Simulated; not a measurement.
# Single-point calculation, with input and output: Th2N2O

Th2N2O (5 atoms in the cell), computed with DFT, PBE, plane waves, PAW, no spin polarisation.

The structure derives from a Materials Project entry.

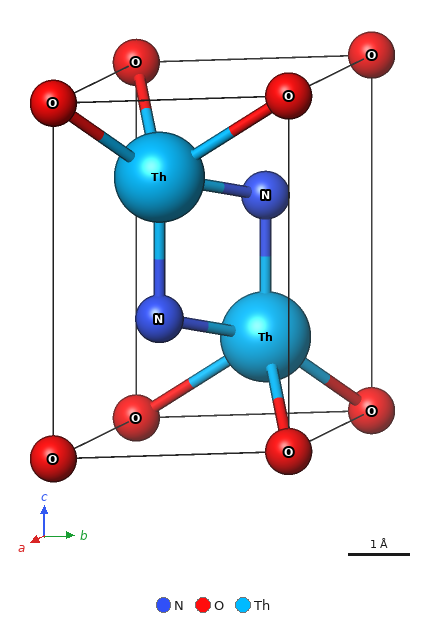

Figure 1. The input geometry (ball-and-stick view of the cell of the calculation, seen slightly off an axis).

Results in brief:

```json
{"quantity": "outcome", "value": "converged"}
{"quantity": "space group (tolerance 0.01 Å)", "value": "P-3m1 (164)"}
{"quantity": "electrons treated", "value": "40"}
{"quantity": "free energy", "value": "−27811.5799 eV"}
{"quantity": "Fermi energy", "value": "14.677 eV"}
{"quantity": "pressure", "value": "−0.03 GPa"}
{"quantity": "largest force (length of the vector)", "value": "0.004 eV/Å"}
{"quantity": "hardware", "value": "8 threads of Arm Neoverse V1, 24 GiB of memory available, shared host"}
{"quantity": "wall time", "value": "0.91 s (CPU time 5.4 s)"}
{"quantity": "peak memory", "value": "0.52 GiB"}
```

Settings chosen away from the usual ones: basis.xc_grid = 4, scf.convergence.dr2_threshold = 1e-09, scf.initial_density.chi_scale = 0.1. The program warns: the SCF threshold is looser than advised for the printed stress. Spin–orbit coupling is left out, which matters for Th.

Input file:
```yaml
crystal:
  lattice:
    - [3.951413334069, -7.884654769389e-11, 1.759559544427e-34]
    - [-1.975706666966, 3.422024328196, 3.900729486257e-35]
    - [2.664298552564e-34, 2.220248793804e-34, 5.987952446341]
  atoms:
    - { symbol: "N", position: [0.3333333333333, 0.6666666666667, 0.6512243484998] }
    - { symbol: "N", position: [0.6666666666667, 0.3333333333333, 0.3487756515002] }
    - { symbol: O, position: [3.724098324089e-35, 2.250617702612e-35, 2.573778794734e-85] }
    - { symbol: Th, position: [0.3333333333333, 0.6666666666667, 0.2532243774171] }
    - { symbol: Th, position: [0.6666666666667, 0.3333333333333, 0.7467756225829] }
basis:
  ecutwfc: 420
  ecutrho_ratio: 4
  xc_grid: 4
kpoints:
  mp_grid: { grid: [6, 6, 4] }
hamiltonian:
  xc: pbe
scf:
  occupations: { method: gaussian, width: 0.05 }
  convergence: { dr2_threshold: 1.0e-09 }
  initial_density: { chi_scale: 0.1 }
output:
  forces: true
  stress: true
```

Launched with:
```bash
dft run input.yaml --threads 8 --pin off --max-ram 12288MiB --backend cpu --events-out ev --progress --plain --runs-dir out
```

The program's output:
```
Warning: output.stress: scf.convergence.dr2_threshold = 1e-9 eV is looser than the 5e-10 eV advised for a printed stress (1e-10 eV for each atom of the cell: 5). What an SCF threshold leaves in a stress goes as its square root, and in the free energy as the threshold itself, and one threshold admits the most on a small cell: of the crystals measured, under no hybrid functional and no lock of the moments, on runs that ended without the residual-converged pass, on stresses that held no estimate of that error, the worst erred by over 100 MPa in a component at 1e-7 eV an atom and by under 5 at 1e-10. Set scf.convergence.dr2_threshold to 5e-10 eV or tighter. The threshold is an SCF's pass mark: one that does not reach it within its budget of iterations ends unconverged, or closes short of it on a stop that the run arms, and scf.convergence.dr2_threshold's page says what that costs each kind of run
Engine: dft, aarch64-unknown-linux-gnu
Pseudopotentials: kind: paw
Pseudopotential: N, paw, valence charge 5, recommended cutoff 420 eV (normal), N.paw
Pseudopotential: O, paw, valence charge 6, recommended cutoff 420 eV (normal), O.paw
Pseudopotential: Th, paw, valence charge 12, recommended cutoff 420 eV (normal), Th.paw
Functional definition: PBE
  parameter kappa = 0.804
  parameter beta = 0.06672455060314922
  exchange = pbe_x(kappa = kappa, mu = beta*pi^2/3)
  correlation = pbe_c(beta = beta)
Crystal: 5 atoms, lattice volume = 80.968 Å³
Basis set: ecut = 420 eV, 1569 PW (Γ), exchange–correlation on 108×108×180 points (64 copies of the dense FFT grid, shifted against one another)
Bands: 25, of which v1, the nominal top of the filled ones, is band 20 counted from 1 (19 counted from 0)
Symmetry: 12 space group operations
Space group: P-3m1 (ITA 164), of the structure as read, at distance tolerance 4.3e-5 Å
k-points: 24 of 144
Non-local potential: N, projectors of the file, l = 0: 2, l = 1: 2, l = 2: 1
Non-local potential: O, projectors of the file, l = 0: 2, l = 1: 2, l = 2: 1
Non-local potential: Th, projectors of the file, l = 0: 3, l = 1: 2, l = 2: 2, l = 3: 3
PAW form: soft (Blöchl's): semilocal exchange-correlation on the pseudo side does not see the compensation charge
PAW one-centre angular grid: N, 110 points (default); XC on 64 Gauss nodes
PAW one-centre angular grid: O, 110 points (default); XC on 64 Gauss nodes
PAW one-centre angular grid: Th, 590 points (default); XC on 64 Gauss nodes
Initial density: superposition of atomic densities (chi_scale 0.1, normalization cell, long waves kept (reshape's long-wave potential 0.04 eV rms))
Initial wavefunctions: pseudopotential atomic-orbital guess
Functional: x = pbe(κ = 0.804, μ = 0.2195149727645171), c = pbe(β = 0.06672455060314922)
SCF iter   1: F=—  HF=-27815.258388 eV  |F-HF|=—  |Δ(HF+E_count)|=         —  Δρ=1.22e-1  dr2=1.95e1  ethr=3.10e-3  ⟨swp⟩=5.4  Hψ=2780  notcnv=0
preconditioner: auto → Resta (q_TF=auto, 2.426 Å⁻¹)  ε∞=5.1  [insulator: Δε(μ)=1.418 eV  Ē_g=12.197 eV  σ=0.050 eV  W_gap=1.00  n_scr=22 (ndim 8)  ℏωp=24.8 eV  f_vac=0.000  D(μ)=0.00/eV (n_scr^D=0)  ε∞_Penn≈5.1]
SCF iter   2: F=—  HF=-27812.178326 eV  |F-HF|=—  |Δ(HF+E_count)|=    3.08e0  Δρ=6.83e-2  dr2=2.87e0  ethr=3.10e-3  ⟨swp⟩=4.7  Hψ=1727  notcnv=0  defer=24
SCF iter   3: F=—  HF=-27811.651238 eV  |F-HF|=—  |Δ(HF+E_count)|=   5.27e-1  Δρ=2.32e-2  dr2=5.05e-1  ethr=3.10e-3  ⟨swp⟩=2.4  Hψ=1327  notcnv=0  defer=24
SCF iter   4: F=—  HF=-27811.590439 eV  |F-HF|=—  |Δ(HF+E_count)|=   6.08e-2  Δρ=9.89e-3  dr2=1.24e-1  ethr=1.26e-3  ⟨swp⟩=4.2  Hψ=1226  notcnv=0  defer=24
SCF iter   5: F=—  HF=-27811.577171 eV  |F-HF|=—  |Δ(HF+E_count)|=   1.33e-2  Δρ=2.93e-3  dr2=7.72e-3  ethr=3.11e-4  ⟨swp⟩=2.3  Hψ=1015  notcnv=0  defer=24
SCF iter   6: F=—  HF=-27811.579354 eV  |F-HF|=—  |Δ(HF+E_count)|=   2.18e-3  Δρ=1.19e-3  dr2=1.30e-3  ethr=1.93e-5  ⟨swp⟩=2.1  Hψ=900  notcnv=0
automatic band count: iteration 6 solves 24 bands in place of 25: the levels show a gap, and the empty bands left out lie too high to hold charge; the band table lists the bands solved (type scf.n_extra_bands for more)
SCF iter   7: F=—  HF=-27811.579828 eV  |F-HF|=—  |Δ(HF+E_count)|=   4.74e-4  Δρ=3.02e-4  dr2=1.17e-4  ethr=3.24e-6  ⟨swp⟩=2.0  Hψ=782  notcnv=0
SCF iter   8: F=—  HF=-27811.579890 eV  |F-HF|=—  |Δ(HF+E_count)|=   6.21e-5  Δρ=4.67e-5  dr2=3.54e-6  ethr=2.92e-7  ⟨swp⟩=2.0  Hψ=792  notcnv=0
SCF iter   9: F=—  HF=-27811.579868 eV  |F-HF|=—  |Δ(HF+E_count)|=   2.18e-5  Δρ=8.59e-6  dr2=5.01e-8  ethr=8.84e-9  ⟨swp⟩=2.1  Hψ=977  notcnv=0
SCF iter  10: F=—  HF=-27811.579868 eV  |F-HF|=—  |Δ(HF+E_count)|=   5.29e-8  Δρ=1.46e-6  dr2=1.49e-9  ethr=1.25e-10  ⟨swp⟩=2.0  Hψ=1004  notcnv=0
SCF iter  11: F=-27811.579868 eV  HF=-27811.579868 eV  |F-HF|=4.73e-11  |Δ(HF+E_count)|=   2.24e-9  Δρ=2.84e-7  dr2=5.70e-11  ethr=2.50e-12  ⟨swp⟩=5.0  Hψ=2254  notcnv=0
SCF 1 converged in 11 iterations: F = -27811.579868 eV  dr2 = 5.70e-11
  greatest PAW one-centre occupation: 0.979 electrons in one spin orbital (limit 2), on the Th atom at site 4 (counted from 0), in its partial waves of l = 0
```

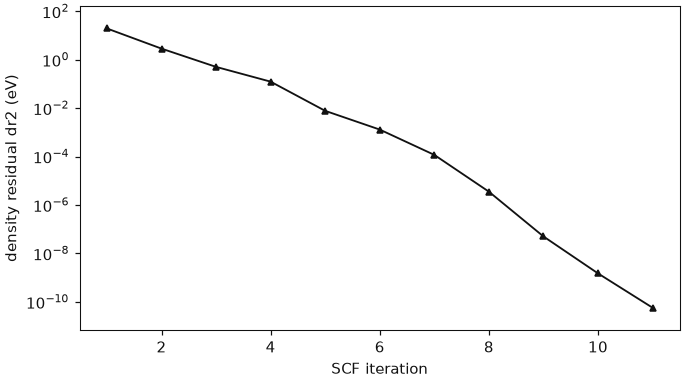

Figure 2. Convergence of the self-consistent field: density residual dr2 against the SCF iteration. The residual falls at every step.

```
SCF converged after 11 iterations
Free energy (F): -27811.579868 eV
Harris-Foulkes:  -27811.579868 eV  (|F-HF|=4.73e-11)
Internal energy: -27811.579868 eV  (E = F + TS)
E sigma→0 (E₀):  -27811.579868 eV
Fermi energy:    14.676703 eV
--- Per-component energies (eV) ---
  E_band       = 77.757240
  E_kinetic    = 892.506619
  E_local      = -1275.399198  (includes V_loc(G=0)·N_el)
  E_nonlocal   = 457.602553
  E_hartree    = 387.833960
  E_xc         = -975.189182
  E_vxc        = -606.360668  (∫ρ·V_xc dr)
  E_paw        = -24509.385215  (= ΣΔE_a)
  E_vpaw       = -166.262526  (= ΣTr[D̂ρ^β])
  E_aug_tail   = 0.002565  (compensation charges beyond the density's cutoff)
  E_ewald      = -2789.551970
  E_smearing   = -0.000000  (= −TS)
  E_closure    = -0.000000  (closes the sum)
  Σ components = -27811.579868   (vs F -27811.579868, Δ=0.00e0)
--- Forces (eV/Å), atoms counted from 1 ---
  atom   1  N      0.00000000     0.00000000    -0.00419558
  atom   2  N     -0.00000000    -0.00000000     0.00419558
  atom   3  O      0.00000000    -0.00000000     0.00000000
  atom   4  Th    -0.00000000    -0.00000000     0.00048689
  atom   5  Th     0.00000000     0.00000000    -0.00048689
  max |Σ_I F_I| component: 8.33e-17 eV/Å
--- Stress (GPa, compression-positive) ---
       -0.028951       0.000000       0.000000
        0.000000      -0.028951      -0.000000
        0.000000      -0.000000      -0.025920
  P = ⅓ Tr σ = -0.0279 GPa (-0.279 kbar)
```
